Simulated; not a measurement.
# Na3AgRu: from a guess to a relaxed structure, part 2 of 3

The task: take a trial cell of Na3AgRu to zero force and stress.

DFT PBE, scalar-relativistic, plane waves, PAW. The steps go on from the part before.

**3. A loose first relaxation**

input.yaml

```yaml
crystal:
  lattice:
    - [4.43750358, 0.0, 0.0]
    - [0.0, 4.43750358, 0.0]
    - [0.0, 0.0, 4.44675469]
  atoms:
    - { symbol: Na, position: [0.5, 0.0, 0.97521698] }
    - { symbol: Na, position: [0.0, 0.5, 0.97521698] }
    - { symbol: Na, position: [0.0, 0.0, 0.48593199] }
    - { symbol: Ag, position: [0.5, 0.5, 0.51481599] }
    - { symbol: Ru, position: [0.0, 0.0, 0.99281901] }
basis:
  ecutwfc: 420
kpoints:
  mp_grid: { grid: [4, 4, 4] }
hamiltonian:
  xc: pbe
scf:
  occupations: { method: gaussian, width: 0.1 }
  lower_state_search: "off"
output:
  forces: true
  stress: true
  eigenvalues: true
relax:
  adjacent_minimum: "off"
  f_tol: 0.04
  max_steps: 70
  cell: { stress_tol: 0.4 }
```

On the command line:

```
$ dft run input.yaml --threads 1 --pin off --max-ram 2560MiB --backend cpu --events-out ev --progress --plain --runs-dir out
```

Standard output:

```text
Warning: RAYON_NUM_THREADS=1 ignored (pool sized by the plan → 1); use --threads N
Engine: dft, x86_64-unknown-linux-gnu
Pseudopotentials: kind: paw
Pseudopotential: Na, paw, valence charge 9, recommended cutoff 420 eV (normal), Na.paw
Pseudopotential: Ag, paw, valence charge 19, recommended cutoff 420 eV (normal), Ag.paw
Pseudopotential: Ru, paw, valence charge 16, recommended cutoff 420 eV (normal), Ru.paw
Functional definition: PBE
  parameter kappa = 0.804
  parameter beta = 0.06672455060314922
  exchange = pbe_x(kappa = kappa, mu = beta*pi^2/3)
  correlation = pbe_c(beta = beta)
Crystal: 5 atoms, lattice volume = 87.563 Å³
Basis set: ecut = 420 eV, 1743 PW (Γ), exchange–correlation on 60×60×60 points (8 copies of the dense FFT grid, shifted against one another)
Bands: 38, of which v1, the nominal top of the filled ones, is band 31 counted from 1 (30 counted from 0)
Symmetry: 8 space group operations
Space group: P4mm (ITA 99), of the structure as read, at distance tolerance 4.4e-5 Å
k-points: 18 of 64 (time reversal used)
Non-local potential: Na, projectors of the file, l = 0: 3, l = 1: 2, l = 2: 1
Non-local potential: Ag, projectors of the file, l = 0: 3, l = 1: 2, l = 2: 2, l = 3: 1
Non-local potential: Ru, projectors of the file, l = 0: 3, l = 1: 2, l = 2: 2, l = 3: 1
PAW form: soft (Blöchl's): semilocal exchange-correlation on the pseudo side does not see the compensation charge
PAW one-centre angular grid: Na, 110 points (default); XC on 64 Gauss nodes
PAW one-centre angular grid: Ag, 590 points (default); XC on 64 Gauss nodes
PAW one-centre angular grid: Ru, 590 points (default); XC on 64 Gauss nodes
Initial density: superposition of atomic densities (neutral atoms: chi_scale 0, normalization atom), corrected by the library's trained network
Initial wavefunctions: pseudopotential atomic-orbital guess
Functional: x = pbe(κ = 0.804, μ = 0.2195149727645171), c = pbe(β = 0.06672455060314922)
SCF iter   1: F=—  HF=-17919.453900 eV  |F-HF|=—  |Δ(HF+E_count)|=         —  Δρ=2.18e-2  dr2=2.95e-1  ethr=1.77e-3  ⟨swp⟩=6.6  Hψ=2471  notcnv=0  defer=2
preconditioner: auto → Kerker (q_TF=auto, 2.576 Å⁻¹)  [metal: Δε(μ)=0.035 eV  Ē_g=16.439 eV  σ=0.100 eV  W_gap=0.19  n_scr=26 (ndim 8)  ℏωp=25.1 eV  f_vac=0.000  D(μ)=5.78/eV (n_scr^D=56)]
SCF iter   2: F=—  HF=-17919.434979 eV  |F-HF|=—  |Δ(HF+E_count)|=   1.89e-2  Δρ=1.20e-2  dr2=1.02e-1  ethr=4.76e-4  ⟨swp⟩=1.2  Hψ=832  notcnv=0  defer=3
SCF iter   3: F=—  HF=-17919.421360 eV  |F-HF|=—  |Δ(HF+E_count)|=   1.36e-2  Δρ=1.81e-3  dr2=3.66e-3  ethr=1.64e-4  ⟨swp⟩=2.0  Hψ=732  notcnv=0  defer=3
SCF iter   4: F=—  HF=-17919.420738 eV  |F-HF|=—  |Δ(HF+E_count)|=   6.21e-4  Δρ=8.49e-4  dr2=4.44e-4  ethr=5.91e-6  ⟨swp⟩=2.2  Hψ=1055  notcnv=0  defer=3
SCF iter   5: F=—  HF=-17919.420694 eV  |F-HF|=—  |Δ(HF+E_count)|=   4.42e-5  Δρ=3.32e-4  dr2=4.77e-5  ethr=7.16e-7  ⟨swp⟩=2.1  Hψ=1031  notcnv=0  defer=3
SCF iter   6: F=—  HF=-17919.420811 eV  |F-HF|=—  |Δ(HF+E_count)|=   1.17e-4  Δρ=3.20e-4  dr2=3.93e-5  ethr=7.70e-8  ⟨swp⟩=2.0  Hψ=1080  notcnv=0  defer=6
SCF iter   7: F=—  HF=-17919.420807 eV  |F-HF|=—  |Δ(HF+E_count)|=   4.44e-6  Δρ=5.92e-5  dr2=3.03e-6  ethr=6.34e-8  ⟨swp⟩=1.0  Hψ=649  notcnv=0  defer=6
SCF iter   8: F=—  HF=-17919.420807 eV  |F-HF|=—  |Δ(HF+E_count)|=   3.74e-7  Δρ=2.05e-5  dr2=2.42e-7  ethr=4.89e-9  ⟨swp⟩=2.0  Hψ=810  notcnv=0  defer=6
SCF iter   9: F=-17919.420807 eV  HF=-17919.420807 eV  |F-HF|=6.78e-9  |Δ(HF+E_count)|=   1.42e-8  Δρ=6.78e-6  dr2=2.54e-8  ethr=1.61e-10  ⟨swp⟩=8.2  Hψ=2674  notcnv=0
SCF 1 converged in 9 iterations: F = -17919.420807 eV  dr2 = 2.54e-8
relax step   1: F+E_penalty+E_count = -17919.42080729 eV  Δ(F+E_penalty+E_count) = +0.000e0 eV  max|allowed force component| = 4.179e-1 eV/Å  Δτ_max = 0.0000 Å  P = +25.365 GPa  Ω = 87.563 Å³  (9 SCF iters, dr2 threshold 1.00e-7 eV, accepted)
[... from here on, the SCF cycles and remarks between the steps are left out ...]
relax step   2: F+E_penalty+E_count = -17921.01031010 eV  Δ(F+E_penalty+E_count) = -1.590e0 eV  max|allowed force component| = 2.396e-1 eV/Å  Δτ_max = 0.0197 Å  P = +13.706 GPa  Ω = 100.989 Å³  energy of the carried Pulay correction = -2.630e-3 eV  (8 SCF iters, dr2 threshold 5.00e-7 eV, accepted)
relax step   3: F+E_penalty+E_count = -17921.91654872 eV  Δ(F+E_penalty+E_count) = -9.062e-1 eV  max|allowed force component| = 7.929e-2 eV/Å  Δτ_max = 0.0083 Å  P = +6.621 GPa  Ω = 115.710 Å³  energy of the carried Pulay correction = -5.118e-3 eV  (9 SCF iters, dr2 threshold 5.00e-7 eV, accepted)
relax step   4: F+E_penalty+E_count = -17922.30029983 eV  Δ(F+E_penalty+E_count) = -3.838e-1 eV  max|allowed force component| = 4.541e-2 eV/Å  Δτ_max = 0.0064 Å  P = +1.220 GPa  Ω = 131.814 Å³  energy of the carried Pulay correction = -7.465e-3 eV  (10 SCF iters, dr2 threshold 5.00e-7 eV, accepted)
relax step   5: F+E_penalty+E_count = -17922.31448121 eV  Δ(F+E_penalty+E_count) = -1.418e-2 eV  max|allowed force component| = 3.107e-2 eV/Å  Δτ_max = 0.0076 Å  P = -0.158 GPa  Ω = 136.118 Å³  energy of the carried Pulay correction = -8.037e-3 eV  (9 SCF iters, dr2 threshold 5.00e-7 eV, accepted)
relax step   6: F+E_penalty+E_count = -17922.31524604 eV  Δ(F+E_penalty+E_count) = -7.648e-4 eV  max|allowed force component| = 4.145e-2 eV/Å  Δτ_max = 0.0077 Å  P = -0.017 GPa  Ω = 135.694 Å³  energy of the carried Pulay correction = -7.981e-3 eV  (10 SCF iters, accepted)
relax step   7: F+E_penalty+E_count = -17922.37309835 eV  Δ(F+E_penalty+E_count) = -5.785e-2 eV  max|allowed force component| = 5.355e-1 eV/Å  Δτ_max = 0.1979 Å  P = +1.649 GPa  Ω = 130.209 Å³  energy of the carried Pulay correction = -7.246e-3 eV  (11 SCF iters, dr2 threshold 1.07e-7 eV, accepted)
relax step   8: F+E_penalty+E_count = -17922.61290274 eV  Δ(F+E_penalty+E_count) = -2.398e-1 eV  max|allowed force component| = 8.360e-1 eV/Å  Δτ_max = 0.1953 Å  P = +1.190 GPa  Ω = 129.738 Å³  energy of the carried Pulay correction = -7.181e-3 eV  (10 SCF iters, dr2 threshold 5.00e-7 eV, accepted)
relax step   9: F+E_penalty+E_count = -17922.91529251 eV  Δ(F+E_penalty+E_count) = -3.024e-1 eV  max|allowed force component| = 6.944e-1 eV/Å  Δτ_max = 0.1940 Å  P = +0.600 GPa  Ω = 128.654 Å³  energy of the carried Pulay correction = -7.031e-3 eV  (10 SCF iters, dr2 threshold 5.00e-7 eV, accepted)
relax step  10: F+E_penalty+E_count = -17923.16006897 eV  Δ(F+E_penalty+E_count) = -2.448e-1 eV  max|allowed force component| = 2.509e-1 eV/Å  Δτ_max = 0.1952 Å  P = +0.196 GPa  Ω = 126.509 Å³  energy of the carried Pulay correction = -6.729e-3 eV  (9 SCF iters, dr2 threshold 5.00e-7 eV, accepted)
relax step  11: F+E_penalty+E_count = -17923.29301527 eV  Δ(F+E_penalty+E_count) = -1.329e-1 eV  max|allowed force component| = 5.166e-1 eV/Å  Δτ_max = 0.1558 Å  P = -1.946 GPa  Ω = 125.367 Å³  energy of the carried Pulay correction = -6.566e-3 eV  (9 SCF iters, dr2 threshold 5.00e-7 eV, accepted)
relax step  12: F+E_penalty+E_count = -17923.33426717 eV  Δ(F+E_penalty+E_count) = -4.125e-2 eV  max|allowed force component| = 3.424e-1 eV/Å  Δτ_max = 0.0432 Å  P = -1.895 GPa  Ω = 123.266 Å³  energy of the carried Pulay correction = -6.262e-3 eV  (7 SCF iters, dr2 threshold 5.00e-7 eV, accepted)
relax step  13: F+E_penalty+E_count = -17923.42495659 eV  Δ(F+E_penalty+E_count) = -9.069e-2 eV  max|allowed force component| = 1.298e-1 eV/Å  Δτ_max = 0.0101 Å  P = +0.188 GPa  Ω = 113.124 Å³  energy of the carried Pulay correction = -4.706e-3 eV  (8 SCF iters, dr2 threshold 5.00e-7 eV, accepted)
relax step  14: F+E_penalty+E_count = -17923.43517320 eV  Δ(F+E_penalty+E_count) = -1.022e-2 eV  max|allowed force component| = 1.565e-1 eV/Å  Δτ_max = 0.0402 Å  P = -0.073 GPa  Ω = 110.614 Å³  energy of the carried Pulay correction = -4.297e-3 eV  (7 SCF iters, dr2 threshold 5.00e-7 eV, accepted)
relax step  15: F+E_penalty+E_count = -17923.43699055 eV  Δ(F+E_penalty+E_count) = -1.817e-3 eV  max|allowed force component| = 1.188e-2 eV/Å  Δτ_max = 0.0197 Å  P = -0.001 GPa  Ω = 110.813 Å³  energy of the carried Pulay correction = -4.330e-3 eV  (5 SCF iters, dr2 threshold 5.00e-7 eV, accepted)
relax step  16: F+E_penalty+E_count = -17923.63811020 eV  Δ(F+E_penalty+E_count) = -2.011e-1 eV  max|allowed force component| = 1.926e-2 eV/Å  Δτ_max = 0.0000 Å  P = +2.577 GPa  Ω = 110.813 Å³  stress off target by 6.54e0 GPa  SCF on the basis re-selected at this cell (its energy is not comparable with the rows above)  (8 SCF iters)
relax step  17: F+E_penalty+E_count = -17923.80032474 eV  Δ(F+E_penalty+E_count) = -1.622e-1 eV  max|allowed force component| = 2.459e-2 eV/Å  Δτ_max = 0.0480 Å  P = +1.851 GPa  Ω = 113.729 Å³  energy of the carried Pulay correction = -4.441e-4 eV  (7 SCF iters, dr2 threshold 5.00e-7 eV, accepted)
relax step  18: F+E_penalty+E_count = -17923.94511965 eV  Δ(F+E_penalty+E_count) = -1.448e-1 eV  max|allowed force component| = 8.055e-2 eV/Å  Δτ_max = 0.0241 Å  P = +1.190 GPa  Ω = 115.677 Å³  energy of the carried Pulay correction = -8.136e-4 eV  (7 SCF iters, dr2 threshold 5.00e-7 eV, accepted)
relax step  19: F+E_penalty+E_count = -17924.09083921 eV  Δ(F+E_penalty+E_count) = -1.457e-1 eV  max|allowed force component| = 5.067e-2 eV/Å  Δτ_max = 0.0457 Å  P = +1.008 GPa  Ω = 116.314 Å³  energy of the carried Pulay correction = -9.423e-4 eV  (6 SCF iters, dr2 threshold 5.00e-7 eV, accepted)
relax step  20: F+E_penalty+E_count = -17924.23529831 eV  Δ(F+E_penalty+E_count) = -1.445e-1 eV  max|allowed force component| = 5.915e-2 eV/Å  Δτ_max = 0.0304 Å  P = +0.776 GPa  Ω = 115.840 Å³  energy of the carried Pulay correction = -8.266e-4 eV  (7 SCF iters, dr2 threshold 5.00e-7 eV, accepted)
relax step  21: F+E_penalty+E_count = -17924.36185691 eV  Δ(F+E_penalty+E_count) = -1.266e-1 eV  max|allowed force component| = 4.060e-2 eV/Å  Δτ_max = 0.0477 Å  P = +0.667 GPa  Ω = 115.031 Å³  energy of the carried Pulay correction = -6.471e-4 eV  (7 SCF iters, dr2 threshold 5.00e-7 eV, accepted)
relax step  22: F+E_penalty+E_count = -17924.43967527 eV  Δ(F+E_penalty+E_count) = -7.782e-2 eV  max|allowed force component| = 4.067e-2 eV/Å  Δτ_max = 0.0260 Å  P = -0.016 GPa  Ω = 115.391 Å³  energy of the carried Pulay correction = -7.092e-4 eV  (7 SCF iters, dr2 threshold 5.00e-7 eV, accepted)
relax step  23: F+E_penalty+E_count = -17924.45980088 eV  Δ(F+E_penalty+E_count) = -2.013e-2 eV  max|allowed force component| = 1.040e-1 eV/Å  Δτ_max = 0.0205 Å  P = -0.333 GPa  Ω = 112.876 Å³  energy of the carried Pulay correction = -2.331e-4 eV  (8 SCF iters, dr2 threshold 5.00e-7 eV, accepted)
relax step  24: F+E_penalty+E_count = -17924.46345510 eV  Δ(F+E_penalty+E_count) = -3.654e-3 eV  max|allowed force component| = 5.563e-2 eV/Å  Δτ_max = 0.0176 Å  P = +0.006 GPa  Ω = 112.662 Å³  energy of the carried Pulay correction = -2.012e-4 eV  (6 SCF iters, dr2 threshold 5.00e-7 eV, accepted)
relax step  25: F+E_penalty+E_count = -17924.46364260 eV  Δ(F+E_penalty+E_count) = -1.875e-4 eV  max|allowed force component| = 1.500e-2 eV/Å  Δτ_max = 0.0059 Å  P = +0.096 GPa  Ω = 112.400 Å³  energy of the carried Pulay correction = -1.598e-4 eV  (6 SCF iters, dr2 threshold 1.93e-7 eV, accepted)
relax step  26: F+E_penalty+E_count = -17924.61153820 eV  Δ(F+E_penalty+E_count) = -1.479e-1 eV  max|allowed force component| = 3.215e-2 eV/Å  Δτ_max = 0.0000 Å  P = +1.955 GPa  Ω = 112.400 Å³  stress off target by 5.33e0 GPa  SCF on the basis re-selected at this cell (its energy is not comparable with the rows above)  (8 SCF iters)
relax step  27: F+E_penalty+E_count = -17924.71819665 eV  Δ(F+E_penalty+E_count) = -1.067e-1 eV  max|allowed force component| = 5.047e-2 eV/Å  Δτ_max = 0.0246 Å  P = +1.152 GPa  Ω = 115.562 Å³  energy of the carried Pulay correction = -4.528e-4 eV  (7 SCF iters, dr2 threshold 5.00e-7 eV, accepted)
relax step  28: F+E_penalty+E_count = -17924.80624433 eV  Δ(F+E_penalty+E_count) = -8.805e-2 eV  max|allowed force component| = 1.946e-2 eV/Å  Δτ_max = 0.0204 Å  P = +1.058 GPa  Ω = 116.747 Å³  energy of the carried Pulay correction = -6.411e-4 eV  (7 SCF iters, dr2 threshold 5.00e-7 eV, accepted)
relax step  29: F+E_penalty+E_count = -17924.87607678 eV  Δ(F+E_penalty+E_count) = -6.983e-2 eV  max|allowed force component| = 2.852e-2 eV/Å  Δτ_max = 0.0230 Å  P = +0.806 GPa  Ω = 117.996 Å³  energy of the carried Pulay correction = -8.708e-4 eV  (7 SCF iters, dr2 threshold 5.00e-7 eV, accepted)
relax step  30: F+E_penalty+E_count = -17924.92191750 eV  Δ(F+E_penalty+E_count) = -4.584e-2 eV  max|allowed force component| = 9.857e-3 eV/Å  Δτ_max = 0.0252 Å  P = +0.395 GPa  Ω = 120.425 Å³  energy of the carried Pulay correction = -1.455e-3 eV  (7 SCF iters, dr2 threshold 5.00e-7 eV, accepted)
relax step  31: F+E_penalty+E_count = -17924.94062433 eV  Δ(F+E_penalty+E_count) = -1.871e-2 eV  max|allowed force component| = 6.638e-3 eV/Å  Δτ_max = 0.0216 Å  P = -0.009 GPa  Ω = 122.600 Å³  energy of the carried Pulay correction = -2.077e-3 eV  (7 SCF iters, dr2 threshold 5.00e-7 eV, accepted)
relax step  32: F+E_penalty+E_count = -17924.95895837 eV  Δ(F+E_penalty+E_count) = -1.833e-2 eV  max|allowed force component| = 6.098e-3 eV/Å  Δτ_max = 0.0000 Å  P = +0.272 GPa  Ω = 122.600 Å³  stress off target by 9.75e-1 GPa  SCF on the basis re-selected at this cell (its energy is not comparable with the rows above)  (8 SCF iters)
relax step  33: F+E_penalty+E_count = -17924.96536246 eV  Δ(F+E_penalty+E_count) = -6.404e-3 eV  max|allowed force component| = 9.371e-2 eV/Å  Δτ_max = 0.0200 Å  P = +0.320 GPa  Ω = 122.538 Å³  energy of the carried Pulay correction = +4.351e-5 eV  (6 SCF iters, dr2 threshold 5.00e-7 eV, accepted)
relax step  34: F+E_penalty+E_count = -17924.96115900 eV  Δ(F+E_penalty+E_count) = +4.203e-3 eV  max|allowed force component| = 2.999e-1 eV/Å  Δτ_max = 0.0215 Å  P = -0.178 GPa  Ω = 124.639 Å³  energy of the carried Pulay correction = -2.087e-4 eV  (7 SCF iters, dr2 threshold 5.00e-7 eV, rejected (line search))
relax step  35: F+E_penalty+E_count = -17924.96998791 eV  Δ(F+E_penalty+E_count) = -4.625e-3 eV  max|allowed force component| = 2.854e-2 eV/Å  Δτ_max = 0.0166 Å  P = +0.140 GPa  Ω = 124.108 Å³  energy of the carried Pulay correction = -1.484e-4 eV  (10 SCF iters, accepted)
relax step  36: F+E_penalty+E_count = -17924.97125689 eV  Δ(F+E_penalty+E_count) = -1.269e-3 eV  max|allowed force component| = 3.848e-2 eV/Å  Δτ_max = 0.0080 Å  P = +0.037 GPa  Ω = 125.270 Å³  energy of the carried Pulay correction = -3.025e-4 eV  (9 SCF iters, accepted)
relax step  37: F+E_penalty+E_count = -17924.97149286 eV  Δ(F+E_penalty+E_count) = -2.360e-4 eV  max|allowed force component| = 3.852e-2 eV/Å  Δτ_max = 0.0000 Å  P = +0.030 GPa  Ω = 125.270 Å³  stress off target by 9.75e-2 GPa  SCF on the basis re-selected at this cell (its energy is not comparable with the rows above)  (6 SCF iters)
basis re-selected at this cell: Δ(F+E_penalty+E_count) = -2.360e-4 eV, ΔP = -0.007 GPa vs the last step (what re-selecting the basis moved, of the pressure what is left beyond the Pulay correction that the steps carried, after the strain that the cell walked since its last selection, with what the two solves' SCF thresholds leave and, on support functions, any second-order correction that the steps lacked; it is no measure of the basis error at this ecutwfc). This SCF's stress stands 9.75e-2 GPa from its target on what of the cell is left free (relax.cell.stress_tol is 4.00e-1 GPa) and its largest allowed force component is 3.85e-2 eV/Å (relax.f_tol is 4.00e-2 eV/Å): within both
SCF converged after 6 iterations
Free energy (F): -17924.971493 eV
Harris-Foulkes:  -17924.971493 eV  (|F-HF|=3.35e-10)
Internal energy: -17924.952746 eV  (E = F + TS)
E sigma→0 (E₀):  -17924.962119 eV
Entropy (-TS):   -0.018747 eV (-3.749 meV/atom)
Fermi energy:    6.279690 eV
--- Per-component energies (eV) ---
  E_band       = -1328.166115
  E_kinetic    = 1404.590019
  E_local      = -11976.902978  (includes V_loc(G=0)·N_el)
  E_nonlocal   = 773.185056
  E_hartree    = 4922.770602
  E_xc         = -489.280495
  E_vxc        = -620.084901  (∫ρ·V_xc dr)
  E_paw        = -8153.344455  (= ΣΔE_a)
  E_vpaw       = -754.493613  (= ΣTr[D̂ρ^β])
  E_aug_tail   = 0.000044  (compensation charges beyond the density's cutoff)
  E_ewald      = -4405.970539
  E_smearing   = -0.018747  (= −TS)
  E_closure    = 0.000000  (closes the sum)
  Σ components = -17924.971493   (vs F -17924.971493, Δ=0.00e0)
--- Forces (eV/Å), atoms counted from 1 ---
  atom   1  Na    -0.00000000     0.00000000    -0.00482642
  atom   2  Na     0.00000000    -0.00000000    -0.00482642
  atom   3  Na     0.00000000     0.00000000    -0.02425938
  atom   4  Ag     0.00000000    -0.00000000    -0.00459149
  atom   5  Ru    -0.00000000    -0.00000000     0.03852676
  max |Σ_I F_I| component: 2.30e-5 eV/Å
--- Stress (GPa, compression-positive) ---
       -0.004468       0.000000      -0.000000
        0.000000      -0.004468       0.000000
       -0.000000       0.000000       0.097540
  P = ⅓ Tr σ = 0.0295 GPa (0.295 kbar)
--- Band table (eV; the first three rows and the last of 18) ---
  k-point 0: bands = ["-85.2296", "-65.0439", "-48.7035", "-48.7035", "-48.6673", "-46.5056", "-46.4395", "-46.3008", "-35.1762", "-35.1762", "-34.8826", "-18.5776", "-18.5776", "-18.3819", "-18.2960", "-18.2937", "-18.2937", "-18.2171", "-18.2171", "-18.2164", "1.3176", "1.7025", "1.8446", "2.2952", "2.5181", "2.5181", "4.1850", "4.8895", "5.8262", "6.0019", "6.0351", "6.0351", "7.0492", "10.9212", "11.6227", "11.6332", "11.6332", "12.3022"]
[... 3 lines left out ...]
--- Relaxed structure (33 steps of the walk, 32 accepted, 4 SCFs on fresh bases) ---
  F+E_penalty+E_count = -17924.97149286 eV   max|allowed force component| = 3.852e-2 eV/Å   (the final SCF, on the basis selected at the relaxed cell)
  cell:  # Å, volume = 125.2699 Å³
    - [3.863225220774942, -8.660670467111135e-34, 2.8752373438773033e-32]
    - [-4.330335233555567e-33, 3.863225220774942, 0.0]
    - [2.881231510747207e-32, 0.0, 8.39356674226585]
  atoms:
    - { symbol: Na, position: [0.5, -2.1382117680737565e-50, 1.0247087445539702] }
    - { symbol: Na, position: [-1.1632200593090222e-33, 0.5, 1.0247087445539702] }
    - { symbol: Na, position: [1.3581185872897914e-33, -2.635549485807631e-82, 0.43305855670364674] }
    - { symbol: Ag, position: [0.5, 0.5, 0.698325281608319] }
    - { symbol: Ru, position: [-4.823636845954107e-34, 0.0, 0.7631996225800937] }
```

Wall time 2.9 min (1 thread of AMD EPYC 7B13 (Zen 3), shared host); peak memory 0.46 GiB.

Relaxation path:

| step | energy from step 1 (eV/cell) | largest force component (eV/Å) | pressure (GPa) | volume (Å³) |
| --- | --- | --- | --- | --- |
| 1 | 0.0000 | 0.4179 | 25.37 | 87.56 |
| 2 | -1.5895 | 0.2396 | 13.71 | 100.99 |
| 3 | -2.4957 | 0.0793 | 6.62 | 115.71 |
| 4 | -2.8795 | 0.0454 | 1.22 | 131.81 |
| 5 | -2.8937 | 0.0311 | -0.16 | 136.12 |
| 6 | -2.8944 | 0.0415 | -0.02 | 135.69 |
| 7 | -2.9523 | 0.5355 | 1.65 | 130.21 |
| 8 | -3.1921 | 0.8360 | 1.19 | 129.74 |
| 9 | -3.4945 | 0.6944 | 0.60 | 128.65 |
| 10 | -3.7393 | 0.2509 | 0.20 | 126.51 |
| 11 | -3.8722 | 0.5166 | -1.95 | 125.37 |
| 12 | -3.9135 | 0.3424 | -1.89 | 123.27 |
| 13 | -4.0042 | 0.1298 | 0.19 | 113.12 |
| 14 | -4.0144 | 0.1565 | -0.07 | 110.61 |
| 15 | -4.0162 | 0.0119 | 0.00 | 110.81 |
| 16 | -4.2173 | 0.0193 | 2.58 | 110.81 |
| 17 | -4.3795 | 0.0246 | 1.85 | 113.73 |
| 18 | -4.5243 | 0.0806 | 1.19 | 115.68 |
| 19 | -4.6700 | 0.0507 | 1.01 | 116.31 |
| 20 | -4.8145 | 0.0592 | 0.78 | 115.84 |
| 21 | -4.9411 | 0.0406 | 0.67 | 115.03 |
| 22 | -5.0189 | 0.0407 | -0.02 | 115.39 |
| 23 | -5.0390 | 0.1040 | -0.33 | 112.88 |
| 24 | -5.0426 | 0.0556 | 0.01 | 112.66 |
| 25 | -5.0428 | 0.0150 | 0.10 | 112.40 |
| 26 | -5.1907 | 0.0321 | 1.96 | 112.40 |
| 27 | -5.2974 | 0.0505 | 1.15 | 115.56 |
| 28 | -5.3854 | 0.0195 | 1.06 | 116.75 |
| 29 | -5.4553 | 0.0285 | 0.81 | 118.00 |
| 30 | -5.5011 | 0.0099 | 0.39 | 120.43 |
| 31 | -5.5198 | 0.0066 | -0.01 | 122.60 |
| 32 | -5.5382 | 0.0061 | 0.27 | 122.60 |
| 33 | -5.5446 | 0.0937 | 0.32 | 122.54 |
| 34 | -5.5404 | 0.2999 | -0.18 | 124.64 |
| 35 | -5.5492 | 0.0285 | 0.14 | 124.11 |
| 36 | -5.5505 | 0.0385 | 0.04 | 125.27 |
| 37 | -5.5507 | 0.0385 | 0.03 | 125.27 |

Step 1 is the start. Steps 16, 26, 32, 37 each repeat the geometry before them on a plane-wave basis chosen anew, so the energy can jump there without any move. Step 34 was tried and not accepted.

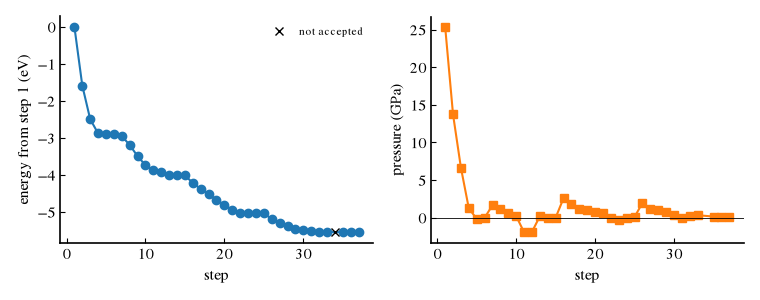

Energy and pressure along the relaxation.

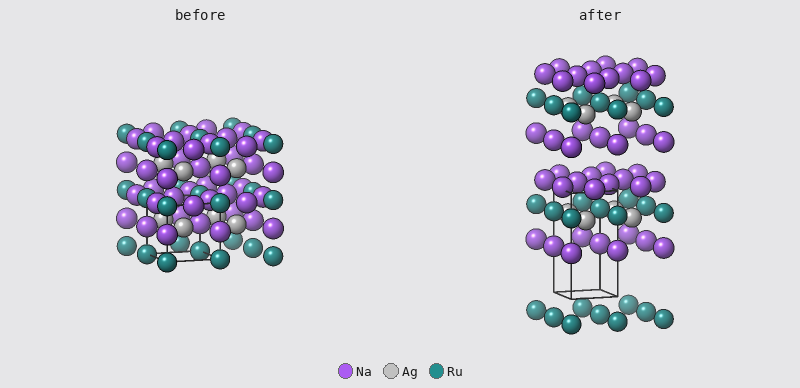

Before and after, at one scale.

|  | before | after | change |
| --- | --- | --- | --- |
| a (Å) | 4.438 | 3.863 | -12.9 % |
| b (Å) | 4.438 | 3.863 | -12.9 % |
| c (Å) | 4.447 | 8.394 | +88.8 % |
| volume (Å³/atom) | 17.51 | 25.05 | +43.1 % |
| shortest distance (Å) | 2.193 | 2.732 | +24.6 % |
| space group (0.01 Å) | P4mm | P4mm | same |

The run keeps the 8 symmetry operations of the start, so it could not have lowered the symmetry.

(Continued in part 3 of 3.)
